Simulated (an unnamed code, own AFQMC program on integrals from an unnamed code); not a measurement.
# Pt+ (quartet): AFQMC on the coupled-cluster ladder, def2-SVP, part 2 of 2

unnamed code, Gaussian basis, and an in-house AFQMC program on its integrals; all values are calculated; def2-SVP, frozen cores. The steps go on from the part before.

**13. Free-projection AFQMC, CISD trial on ROHF (settings varied)**

It reads the integrals that the CCSD(T) run on this determinant wrote.

Run with:

```console
afqmc ham --method free --trial cisd --walkers 50 --time-step 0.01 --max-blocks 30 --target-error 0.00072 --factor-cut 1e-05 --seed 6219 --times 0.0,0.2,0.4,0.8,1.2 --taylor-order 6
```

The program printed:

```text
orbitals 28  electrons 6 3  factors 205 of 205
reference energy -118.09890039 Eh
CCSD correlation -0.15127985 Eh in 7 cycles, weight of the determinant in the CISD state 0.9547
repeat  energy at the last time / Eh  error
    10  -118.251917  0.000330
    20  -118.251848  0.000183
    30  -118.251851  0.000139
time / (1/Eh)  energy / Eh  error  mean overlap
  0.00  -118.250075  0.000090  1.0466
  0.20  -118.250876  0.000090  1.0470
  0.40  -118.251240  0.000116  1.0476
  0.80  -118.251450  0.000132  1.0552
  1.20  -118.251851  0.000139  1.0349
energy -118.251851 +/- 0.000139 Eh
```

Energy -3217.7968 ± 0.0038 eV. The run doesn't count as converged. Caveats: remainder of the start not in the error; start not forgotten.

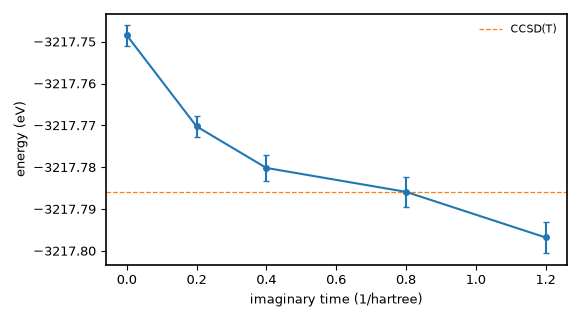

Energy against projection time, with error bars.

**14. CCSD(T) on UHF**

File in.yaml:

```yaml
crystal:
  periodic: [false, false, false]
  atoms:
    - {symbol: Pt, position_ang: [0.000000, 0.000000, 0.000000]}
basis:
  gaussian: {orbitals: def2-SVP}
total_charge: 1
magnetization: {spin_polarized: true, initial_magnetization: 3}
correlation: {method: ccsd_t, electrons: outside_noble_gas, hamiltonian_folder: ham}
```

Run with:

```console
dft run in.yaml --threads 1 --pin off --events-out ev --progress --plain --max-ram 24576MiB --backend cuda --devices 0, --max-vram 18GiB
```

The program printed (excerpt; [...] marks lines left out):

```text
Functional definition: HF
  name "HF"
  cite "Fock, Z. Phys. 61, 126 (1930) doi:10.1007/BF01340294"
  parent pbe
[...]
205 factors; integrals over basis functions are off by at most 2.7e-4 eV
[...]
mean field -3213.75068051 eV, -118.1031591505 hartree, gradient 4.7e-7 eV, S^2 3.752447; 14 other end points of the search recorded, 0 dependent functions left out
determinant -3213.75068051 eV, -118.1031591505 hartree, with singles and doubles -3217.84754366 eV, -118.2537160941 hartree
determinant -3213.42076616 eV, -118.0910350217 hartree, with singles and doubles -3217.64474116 eV, -118.2462632398 hartree
determinant -3212.41940972 eV, -118.0542358512 hartree, with singles and doubles -3216.85803195 eV, -118.2173522095 hartree
determinant -3210.48553601 eV, -117.9831673030 hartree, with singles and doubles -3214.77859516 eV, -118.1409343171 hartree
determinant -3213.75068051 eV, -118.1031591505 hartree, with singles and doubles -3217.84756285 eV, -118.2537167992 hartree
determinant -3213.42076616 eV, -118.0910350217 hartree, with singles and doubles -3217.64523853 eV, -118.2462815177 hartree
4 core orbitals not correlated: weight in the atoms' cores, before any rotation towards them, 0.999 or more for the frozen orbitals, at most 0.000 for the correlated occupied ones
reference -3213.75068051 eV, -118.1031591505 hartree; 6, 3 occupied and 22, 25 virtual orbitals, 205 factors
second order -4.04629592 eV of doubles, -0.00000000 eV of singles
cycle   1  -4.09688287 eV  change   -5.3e-7 eV  update   6.3e-7
perturbative correction -0.03459317 eV, -0.0012712754 hartree
Total energy: -3217.88215655 eV, -118.2549880942 hartree
```

It took 8.5 s on 1 × NVIDIA H100 80GB HBM3 with 1 thread of AMD EPYC 7R13 (Zen 3), shared host; peak host memory 1.6 GiB.

From the report: ⟨S²⟩ of the determinant 3.752 (pure quartet: 3.75); correlation -4.1315 eV; T1 0.008; largest double amplitude 0.02.

This run also writes the integrals to the folder ham.

**15. CCSDT(Q) on UHF**

in.yaml: that of step 14 with these lines changed.

```diff
@@ -8,2 +8,2 @@
 magnetization: {spin_polarized: true, initial_magnetization: 3}
-correlation: {method: ccsd_t, electrons: outside_noble_gas, hamiltonian_folder: ham}
+correlation: {method: ccsdt_q, electrons: outside_noble_gas}
```

Launched as before.

The program printed (excerpt; [...] marks lines left out):

```text
Functional definition: HF
  name "HF"
  cite "Fock, Z. Phys. 61, 126 (1930) doi:10.1007/BF01340294"
  parent pbe
[...]
309 factors; integrals over basis functions are off by at most 1.2e-7 eV
[...]
mean field -3213.75068296 eV, -118.1031592403 hartree, gradient 5.8e-7 eV, S^2 3.752447; 15 other end points of the search recorded, 0 dependent functions left out
determinant -3213.75068296 eV, -118.1031592403 hartree, with singles and doubles -3217.84774465 eV, -118.2537234804 hartree
determinant -3213.42076869 eV, -118.0910351145 hartree, with singles and doubles -3217.64493998 eV, -118.2462705460 hartree
determinant -3212.41941248 eV, -118.0542359524 hartree, with singles and doubles -3216.85822837 eV, -118.2173594276 hartree
determinant -3210.48554234 eV, -117.9831675356 hartree, with singles and doubles -3214.77883581 eV, -118.1409431608 hartree
determinant -3213.75068296 eV, -118.1031592403 hartree, with singles and doubles -3217.84776381 eV, -118.2537241844 hartree
determinant -3213.42076869 eV, -118.0910351145 hartree, with singles and doubles -3217.64543809 eV, -118.2462888513 hartree
4 core orbitals not correlated: weight in the atoms' cores, before any rotation towards them, 0.999 or more for the frozen orbitals, at most 0.000 for the correlated occupied ones
reference -3213.75068296 eV, -118.1031592403 hartree; 6, 3 occupied and 22, 25 virtual orbitals, 309 factors
second order -4.04653832 eV of doubles, -0.00000000 eV of singles
cycle   1  -4.05332863 eV  change   -6.8e-3 eV  update   3.4e-2
[...]
cycle  16  -4.13405065 eV  change   -1.6e-8 eV  update   5.4e-7
perturbative correction -0.00454963 eV, -0.0001671957 hartree
Total energy: -3217.88928323 eV, -118.2552499951 hartree
```

Run time: 9.5 s. Hardware: 1 × NVIDIA H100 80GB HBM3 with 1 thread of AMD EPYC 7R13 (Zen 3), shared host; peak host memory 1.6 GiB.

From the report: ⟨S²⟩ of the determinant 3.752 (pure quartet: 3.75); correlation -4.1386 eV; T1 0.007; largest double amplitude 0.02.

**16. CCSDTQ on UHF**

in.yaml: that of step 15 with these lines changed.

```diff
@@ -8,2 +8,2 @@
 magnetization: {spin_polarized: true, initial_magnetization: 3}
-correlation: {method: ccsdt_q, electrons: outside_noble_gas}
+correlation: {method: ccsdtq, electrons: outside_noble_gas}
```

Same command.

The program printed (excerpt; [...] marks lines left out):

```text
Functional definition: HF
  name "HF"
  cite "Fock, Z. Phys. 61, 126 (1930) doi:10.1007/BF01340294"
  parent pbe
[...]
309 factors; integrals over basis functions are off by at most 1.2e-7 eV
[...]
mean field -3213.75068296 eV, -118.1031592403 hartree, gradient 5.8e-7 eV, S^2 3.752447; 15 other end points of the search recorded, 0 dependent functions left out
determinant -3213.75068296 eV, -118.1031592403 hartree, with singles and doubles -3217.84774465 eV, -118.2537234804 hartree
determinant -3213.42076869 eV, -118.0910351145 hartree, with singles and doubles -3217.64493998 eV, -118.2462705460 hartree
determinant -3212.41941248 eV, -118.0542359524 hartree, with singles and doubles -3216.85822837 eV, -118.2173594276 hartree
determinant -3210.48554234 eV, -117.9831675356 hartree, with singles and doubles -3214.77883581 eV, -118.1409431608 hartree
determinant -3213.75068296 eV, -118.1031592403 hartree, with singles and doubles -3217.84776381 eV, -118.2537241844 hartree
determinant -3213.42076869 eV, -118.0910351145 hartree, with singles and doubles -3217.64543809 eV, -118.2462888513 hartree
4 core orbitals not correlated: weight in the atoms' cores, before any rotation towards them, 0.999 or more for the frozen orbitals, at most 0.000 for the correlated occupied ones
reference -3213.75068296 eV, -118.1031592403 hartree; 6, 3 occupied and 22, 25 virtual orbitals, 309 factors
second order -4.04653832 eV of doubles, -0.00000000 eV of singles
cycle   1  -4.05332863 eV  change   -6.8e-3 eV  update   3.4e-2
[...]
cycle  18  -4.13842215 eV  change   -4.7e-8 eV  update   6.9e-7
Total energy: -3217.88910511 eV, -118.2552434492 hartree
```

Wall time 25 s (1 × NVIDIA H100 80GB HBM3 with 1 thread of AMD EPYC 7R13 (Zen 3), shared host); peak host memory 1.6 GiB.

From the report: ⟨S²⟩ of the determinant 3.752 (pure quartet: 3.75); correlation -4.1384 eV; T1 0.007; largest double amplitude 0.02.

**17. CCSD(T) on UHF**

File in.yaml:

```yaml
crystal:
  periodic: [false, false, false]
  atoms:
    - {symbol: Pt, position_ang: [0.000000, 0.000000, 0.000000]}
basis:
  gaussian: {orbitals: def2-TZVPP}
total_charge: 1
magnetization: {spin_polarized: true, initial_magnetization: 3}
correlation: {method: ccsd_t, electrons: outside_noble_gas}
```

Same command.

The program printed (excerpt; [...] marks lines left out):

```text
Functional definition: HF
  name "HF"
  cite "Fock, Z. Phys. 61, 126 (1930) doi:10.1007/BF01340294"
  parent pbe
[...]
387 factors; integrals over basis functions are off by at most 1.8e-4 eV
[...]
mean field -3213.94727678 eV, -118.1103839300 hartree, gradient 1.6e-6 eV, S^2 3.753452; 16 other end points of the search recorded, 0 dependent functions left out
determinant -3213.94727678 eV, -118.1103839300 hartree, with singles and doubles -3220.13330101 eV, -118.3377161273 hartree
determinant -3213.64626564 eV, -118.0993219745 hartree, with singles and doubles -3219.92434634 eV, -118.3300371847 hartree
determinant -3212.70269401 eV, -118.0646463569 hartree, with singles and doubles -3219.16828301 eV, -118.3022523701 hartree
determinant -3210.86923251 eV, -117.9972678894 hartree, with singles and doubles -3217.04763852 eV, -118.2243201222 hartree
determinant -3210.53263306 eV, -117.9848980877 hartree, with singles and doubles -3216.80606831 eV, -118.2154425811 hartree
determinant -3213.94727678 eV, -118.1103839300 hartree, with singles and doubles -3220.13335100 eV, -118.3377179644 hartree
determinant -3213.64626564 eV, -118.0993219745 hartree, with singles and doubles -3219.92461673 eV, -118.3300471215 hartree
4 core orbitals not correlated: weight in the atoms' cores, before any rotation towards them, 0.999 or more for the frozen orbitals, at most 0.000 for the correlated occupied ones
reference -3213.94727678 eV, -118.1103839300 hartree; 6, 3 occupied and 46, 49 virtual orbitals, 387 factors
second order -6.32356138 eV of doubles, -0.00000000 eV of singles
cycle   1  -6.18607385 eV  change    3.6e-7 eV  update   1.4e-6
perturbative correction -0.19233546 eV, -0.0070681978 hartree
Total energy: -3220.32568610 eV, -118.3447861489 hartree
```

Wall time 10 s (1 × NVIDIA H100 80GB HBM3 with 1 thread of AMD EPYC 7R13 (Zen 3), shared host); peak host memory 1.6 GiB.

From the report: ⟨S²⟩ of the determinant 3.753 (pure quartet: 3.75); correlation -6.3784 eV; T1 0.007; largest double amplitude 0.02.

**18. CCSD(T) on UHF**

in.yaml: that of step 17 with these lines changed.

```diff
@@ -5,3 +5,3 @@
 basis:
-  gaussian: {orbitals: def2-TZVPP}
+  gaussian: {orbitals: "def2-QZVPP.json"}
 total_charge: 1
```

Same command.

The program printed (excerpt; [...] marks lines left out):

```text
Functional definition: HF
  name "HF"
  cite "Fock, Z. Phys. 61, 126 (1930) doi:10.1007/BF01340294"
  parent pbe
[...]
587 factors; integrals over basis functions are off by at most 2.4e-4 eV
[...]
mean field -3213.96201687 eV, -118.1109256182 hartree, gradient 5.8e-7 eV, S^2 3.753546; 16 other end points of the search recorded, 0 dependent functions left out
determinant -3213.96201687 eV, -118.1109256182 hartree, with singles and doubles -3220.57120632 eV, -118.3538088508 hartree
determinant -3213.66476099 eV, -118.1000016663 hartree, with singles and doubles -3220.36835234 eV, -118.3463541045 hartree
determinant -3212.72883697 eV, -118.0656070927 hartree, with singles and doubles -3219.61229822 eV, -118.3185696282 hartree
determinant -3210.90417384 eV, -117.9985519598 hartree, with singles and doubles -3217.59635613 eV, -118.2444851226 hartree
determinant -3210.56776970 eV, -117.9861893356 hartree, with singles and doubles -3217.35712140 eV, -118.2356934084 hartree
determinant -3213.96201687 eV, -118.1109256182 hartree, with singles and doubles -3220.51445819 eV, -118.3517233954 hartree
determinant -3213.66476099 eV, -118.1000016663 hartree, with singles and doubles -3220.30579660 eV, -118.3440552234 hartree
4 core orbitals not correlated: weight in the atoms' cores, before any rotation towards them, 0.999 or more for the frozen orbitals, at most 0.000 for the correlated occupied ones
reference -3213.96201687 eV, -118.1109256182 hartree; 6, 3 occupied and 78, 81 virtual orbitals, 587 factors
second order -6.75176916 eV of doubles, -0.00000000 eV of singles
cycle   1  -6.55244061 eV  change    7.2e-7 eV  update   2.4e-6
perturbative correction -0.23789993 eV, -0.0087426611 hartree
Total energy: -3220.75235740 eV, -118.3604660302 hartree
```

It took 12 s on 1 × NVIDIA H100 80GB HBM3 with 1 thread of AMD EPYC 7R13 (Zen 3), shared host; peak host memory 1.6 GiB.

From the report: ⟨S²⟩ of the determinant 3.754 (pure quartet: 3.75); correlation -6.7903 eV; T1 0.007; largest double amplitude 0.02.

**19. Phaseless AFQMC, CISD trial on UHF**

It reads the integrals that the CCSD(T) run on this determinant wrote.

Run with:

```console
afqmc ham --method phaseless --trial cisd --walkers 4000 --populations 20 --least-time 60 --time-step 0.005 --steps-per-block 50 --equilibration-blocks 40 --max-blocks 4000 --target-error 0.00018 --factor-cut 1e-05 --start spin_pure --seed 3455 --release-times 0.24,0.6,1.2,2,3,4.2 --release-step 0.04 --release-every 3 --taylor-order 6
```

The program printed:

```text
orbitals 28  electrons 6 3  factors 205 of 205
reference energy -118.10315915 Eh
CCSD correlation -0.15055771 Eh in 7 cycles, weight of the determinant in the CISD state 0.9549
energy of the start -118.253711 Eh
 block  time / (1/Eh)  mean weight  energy / Eh
     1     0.250  0.9999  -118.252791
     2     0.500  1.0003  -118.253690
     3     0.750  1.0002  -118.254203
     4     1.000  0.9997  -118.254792
     5     1.250  1.0001  -118.254855
     6     1.500  0.9998  -118.254900
     7     1.750  0.9998  -118.254950
     8     2.000  0.9998  -118.255159
     9     2.250  0.9998  -118.255177
    10     2.500  0.9999  -118.255246
    11     2.750  0.9999  -118.255218
    13     3.250  0.9999  -118.254912
    15     3.750  1.0001  -118.255030
    17     4.250  0.9999  -118.255020
    19     4.750  1.0001  -118.254879
    21     5.250  1.0000  -118.255257
    23     5.750  1.0000  -118.255120
    25     6.250  0.9998  -118.255211
    27     6.750  1.0000  -118.255047
    29     7.250  0.9998  -118.255267
    31     7.750  1.0000  -118.255083
    33     8.250  0.9996  -118.255149
    35     8.750  1.0000  -118.255047
    37     9.250  0.9998  -118.255372
    39     9.750  0.9998  -118.255102
    41    10.250  0.9999  -118.255114
    43    10.750  0.9997  -118.254984
    45    11.250  1.0003  -118.255163
    47    11.750  1.0001  -118.255148
    49    12.250  0.9999  -118.254839
    51    12.750  1.0000  -118.254958
    53    13.250  1.0000  -118.255301
    55    13.750  1.0002  -118.255121
    57    14.250  0.9996  -118.255260
    59    14.750  1.0000  -118.255267
    61    15.250  1.0001  -118.254962
    63    15.750  1.0001  -118.255220
    65    16.250  1.0000  -118.255066
    67    16.750  1.0000  -118.254918
    69    17.250  0.9996  -118.255162
    71    17.750  1.0000  -118.255117
    73    18.250  1.0001  -118.255213
    75    18.750  1.0000  -118.255287
    77    19.250  1.0000  -118.254897
    79    19.750  1.0001  -118.255110
    81    20.250  1.0002  -118.255185
    83    20.750  0.9999  -118.255202
    85    21.250  1.0004  -118.255177
    87    21.750  1.0001  -118.255236
    89    22.250  0.9997  -118.255058
error from the spread of 20 populations
released: time / (1/Eh)  energy / Eh  error  mean overlap
  0.24  -118.255193  0.000023  0.9987
  0.60  -118.255235  0.000028  0.9965
  1.20  -118.255226  0.000043  0.9958
  2.00  -118.255274  0.000030  0.9945
  3.00  -118.255213  0.000042  0.9933
  4.20  -118.255210  0.000060  0.9979
energy -118.255122 +/- 0.000023 Eh
```

Hardware: 1 × NVIDIA H100 80GB HBM3 with 2 threads of AMD EPYC 7R13 (Zen 3), shared host.

Energy -3217.8858 ± 0.0006 eV. Caveats: constraint bias not in the error.

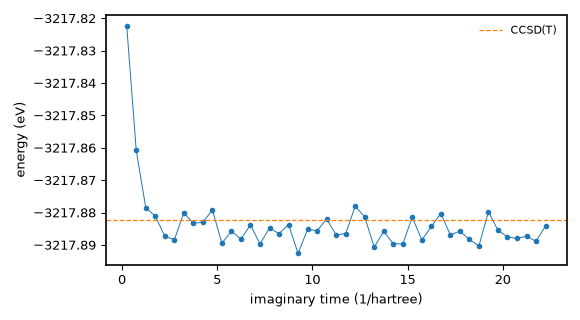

Block energies along the walk.

**20. Free-projection AFQMC, CISD trial on UHF (settings varied)**

It reads the integrals that the CCSD(T) run on this determinant wrote.

Run with:

```console
afqmc ham --method free --trial cisd --walkers 200 --time-step 0.05 --max-blocks 30 --target-error 0.00072 --factor-cut 1e-05 --seed 4932 --times 0.0,0.4,0.8,1.6,2.4 --taylor-order 8
```

The program printed:

```text
orbitals 28  electrons 6 3  factors 205 of 205
reference energy -118.10315915 Eh
CCSD correlation -0.15055771 Eh in 7 cycles, weight of the determinant in the CISD state 0.9549
repeat  energy at the last time / Eh  error
    10  -118.255183  0.000152
    20  -118.255174  0.000116
    30  -118.255234  0.000093
time / (1/Eh)  energy / Eh  error  mean overlap
  0.00  -118.253701  0.000051  1.0471
  0.40  -118.254779  0.000061  1.0494
  0.80  -118.255043  0.000071  1.0585
  1.60  -118.255316  0.000085  1.0463
  2.40  -118.255234  0.000093  1.0325
energy -118.255234 +/- 0.000093 Eh
```

Energy -3217.8888 ± 0.0025 eV. Caveats: remainder of the start not in the error.

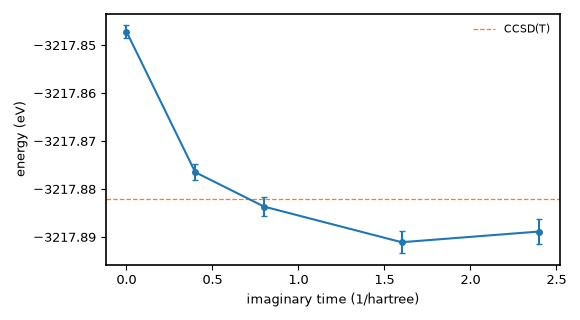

Energy against projection time, with error bars.

**21. Free-projection AFQMC, CISD trial on UHF (settings varied)**

It reads the integrals that the CCSD(T) run on this determinant wrote.

Run with:

```console
afqmc ham --method free --trial cisd --walkers 50 --time-step 0.01 --max-blocks 30 --target-error 0.00072 --factor-cut 1e-05 --seed 6219 --times 0.0,0.2,0.4,0.8,1.2 --taylor-order 6
```

The program printed:

```text
orbitals 28  electrons 6 3  factors 205 of 205
reference energy -118.10315915 Eh
CCSD correlation -0.15055771 Eh in 7 cycles, weight of the determinant in the CISD state 0.9549
repeat  energy at the last time / Eh  error
    10  -118.255455  0.000292
    20  -118.255329  0.000172
    30  -118.255339  0.000150
time / (1/Eh)  energy / Eh  error  mean overlap
  0.00  -118.253640  0.000093  1.0464
  0.20  -118.254505  0.000137  1.0356
  0.40  -118.254887  0.000148  1.0349
  0.80  -118.255064  0.000151  1.0409
  1.20  -118.255339  0.000150  1.0223
energy -118.255339 +/- 0.000150 Eh
```

Energy -3217.8917 ± 0.0041 eV. Caveats: remainder of the start not in the error.

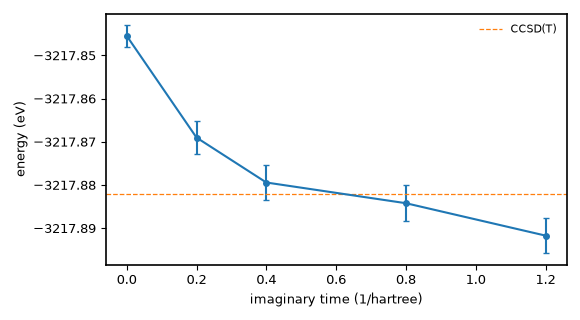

Energy against projection time, with error bars.

**22. All levels side by side**

On the ROHF determinant, counted from CCSDTQ (a yardstick, not exact):

| level | energy (eV) | from CCSDTQ (meV) | statistical error (meV) |
| --- | --- | --- | --- |
| HF | -3213.6348 | +4158.3 |  |
| MP2 | -3217.7035 | +89.6 |  |
| CCSD | -3217.7513 | +41.7 |  |
| CCSD(T) | -3217.7860 | +7.0 |  |
| CCSDT(Q) | -3217.7931 | -0.1 |  |
| CCSDTQ | -3217.7931 | 0.0 |  |
| Phaseless AFQMC, CISD trial, step 0.005, 4000 walkers | -3217.7909 | +2.2 | 1.4 |
| Free-projection AFQMC, CISD trial, step 0.05, 200 walkers | -3217.7925 | +0.6 | 2.3 |

On the UHF determinant, counted from CCSDTQ (a yardstick, not exact):

| level | energy (eV) | from CCSDTQ (meV) | statistical error (meV) |
| --- | --- | --- | --- |
| HF | -3213.7507 | +4138.4 |  |
| MP2 | -3217.7970 | +92.1 |  |
| CCSD | -3217.8476 | +41.5 |  |
| CCSD(T) | -3217.8822 | +6.9 |  |
| CCSDT(Q) | -3217.8893 | -0.2 |  |
| CCSDTQ | -3217.8891 | 0.0 |  |
| Phaseless AFQMC, CISD trial, step 0.005, 4000 walkers | -3217.8858 | +3.3 | 0.6 |
| Free-projection AFQMC, CISD trial, step 0.05, 200 walkers | -3217.8888 | +0.3 | 2.5 |
| Free-projection AFQMC, CISD trial, step 0.01, 50 walkers | -3217.8917 | -2.6 | 4.1 |

The functionals' totals stand on their own zeros and serve differences with other points: PBE -3236.169 eV; r2SCAN -3236.693 eV; PBE0 -3235.169 eV; B3LYP -3236.478 eV; wB97M-V -3232.856 eV; B2PLYP -3228.953 eV.

**23. Outcome**

What follows sums up all 2 parts.

| quantity | value |
| --- | --- |
| CCSD(T) on ROHF from CCSDTQ | +7.0 meV |
| Phaseless AFQMC, CISD trial on ROHF from CCSDTQ | +2.2 ± 1.4 meV |
| CCSD(T) on UHF from CCSDTQ | +6.9 meV |
| Phaseless AFQMC, CISD trial on UHF from CCSDTQ | +3.3 ± 0.6 meV |

In words: On ROHF the phaseless walk with the CISD trial lies +2.2 meV from CCSDTQ, within three error bars. On UHF the phaseless walk with the CISD trial lies +3.3 meV from CCSDTQ, 5 times its error bar. Error bars are statistical and leave out the constraint, the time step and what remains of the start. Pt carries a core potential, and spin-orbit coupling is left out.
